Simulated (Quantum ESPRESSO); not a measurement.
# Pt: Eliashberg function

Pt (space group Fm3̄m, No. 225); a = 3.915 Å. Computed with PBEsol in Quantum ESPRESSO: phonons by linear response on 4 × 4 × 4 wavevectors, at the computed lattice constants.

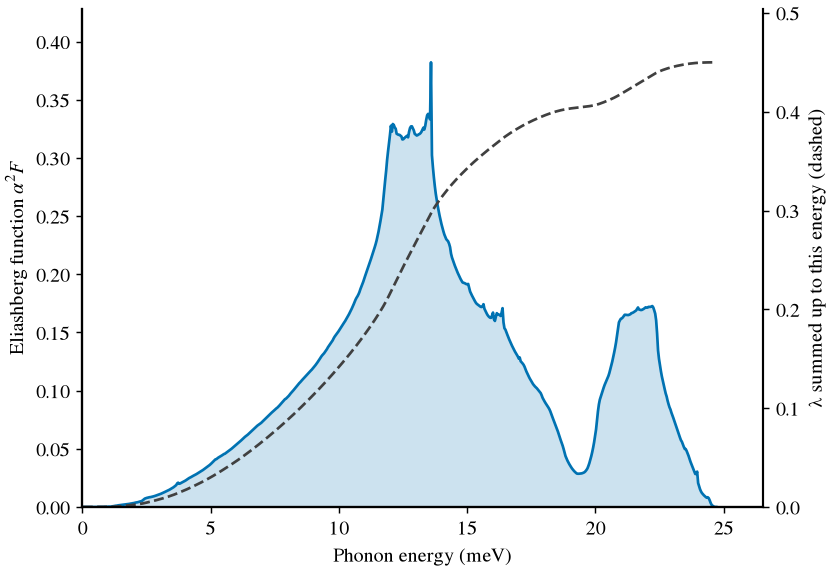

α²F counts the phonons at each energy, weighted by how strongly they scatter electrons at the Fermi level; λ is twice the integral of α²F(ω)/ω. The dashed line ends at λ = 0.45. Phonons under 12.2 meV supply half of it. The logarithmic mean of the phonon energies, weighted by the coupling, is 11.0 meV.

Spin–orbit coupling is left out; with Pt in the crystal it can change these values noticeably.

Measured cost of this study's runs, whether or not they are used above (PBEsol, Pt, 1 atom, k-mesh 16×16×16, cutoff 84 Ry, q-mesh 4×4×4), on shared hosts:

| program | run | hardware | wall time |
| --- | --- | --- | --- |
| Quantum ESPRESSO's ph.x | phonons by linear response | 4 MPI ranks of Arm Neoverse V2 | 49 min |
| Quantum ESPRESSO's matdyn.x | phonon density of states, Eliashberg function | 1 thread of Arm Neoverse V2 | 26 s |

Each time is that of one step. Some steps read the files of earlier runs, which need not all be listed here.

[This study's Quantum ESPRESSO runs used version 7.5.]
